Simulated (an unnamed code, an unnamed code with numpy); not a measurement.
## SiC (Moissanite 3C): strain of the first free axis against imposed strain, fitted and tested on a withheld row

System: SiC (Moissanite 3C), 1 Si and 1 C in the cell. From the study “SiC (Moissanite 3C) under biaxial strain, [111] free”.

Method: DFT r2SCAN, scalar-relativistic, plane waves, PAW; PAW set soft_1 (unnamed code). Settings shared by all rows: cutoff 500 eV, 8×8×8 k-mesh. Under compression the gap changes by -65 meV for each per cent of compression (line through 5 points, worst residual 4 meV). Under tension the gap changes by -61 meV for each per cent of tension (line through 5 points, worst residual 1 meV). The strain splits the valence top: the next level lies 60 meV below it at -0.5 % and 106 meV below it at +1 %. Without spin–orbit coupling, spacings that are not well above its splitting, and the hole masses, are not those of the real crystal. Semilocal functionals usually give gaps that are too small, and light masses that are too light along with them.

In-plane strain imposed, axis [111] free.

The table, with one value held back:

```csv
imposed strain,strain of the first free axis
-0.02,0.00387
-0.015,0.00288
-0.01,0.00189
-0.005,0.00096
0,0.00000
0.005,?
0.01,-0.00182
0.015,-0.00271
0.02,-0.00359
```

**Question.** What strain of the first free axis should the row at imposed strain = 0.005 hold? Fit a suitable law to the other rows.

**Law.** Within linear elasticity a free axis answers in proportion to the imposed strain x; a constant takes up the residual stress of the start and a quadratic term the anharmonic part. In symbols, η = c0 + c1 x + c2 x².

**Fit.** Least squares on 8 rows gives c0 = 6.8132e-6, c1 = -0.186355 and c2 = 0.334724.

```csv
imposed strain,computed,fit,computed − fit
-0.02,0.00387,0.003868,0.000002
-0.015,0.00288,0.002877,0.000003
-0.01,0.00189,0.001904,-0.000014
-0.005,0.00096,0.000947,0.000013
0,0.00000,0.000007,-0.000007
0.01,-0.00182,-0.001823,0.000003
0.015,-0.00271,-0.002713,0.000003
0.02,-0.00359,-0.003586,-0.000004
```

The ratio is c1 = -0.186.

**Prediction.** At imposed strain = 0.005 the law predicts -0.000917. The computed value is -0.00092, within one unit of its last digit of the prediction. The row lies between fitted rows, so this is an interpolation. The miss is of the size of the rounding of the printed values.

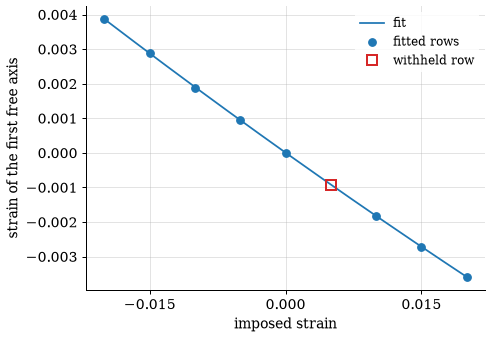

The rows, the fitted law and the withheld row.

Measured cost of this study's runs, whether or not they are used above (unnamed code, r2SCAN, SiC, 2 atoms, k-mesh 8×8×8, cutoff 500 eV), all on 4 threads of Intel Xeon at 2.50GHz (Skylake/Cascade Lake), shared host:

| run | dense mesh | runs | wall time |
| --- | --- | --- | --- |
| SCF | – | 3 | 1.9 to 2.8 s each |
| cell relaxation | – | 2 | 4 to 6.7 s each |
| SCF, dense-mesh levels and bands, from a saved state | 16×16×16 | 1 | 4.7 s |
| SCF and states at listed k-points, from a saved state | – | 17 | 2.4 to 5 s each |
| relaxation of atoms | – | 16 | 8.6 to 12 s each |
| SCF, dense-mesh levels and bands, from a saved state | 12×12×12 | 8 | 4.7 to 5.8 s each |

Each time is that of one step. Some steps read the files of earlier runs, which need not all be listed here.

[Launcher and loader lines and one remark on files are left out of these logs.]

[Logs are printed without paths, hosts, clocks, repeated set-up lines and the standing remarks that a program may print on its own settings, such as how far it seeks lower states.]

[Hosts, paths, dates, database ids (printed as entryN), source tags and the programs' standing remarks are cut or masked in the printed files.]
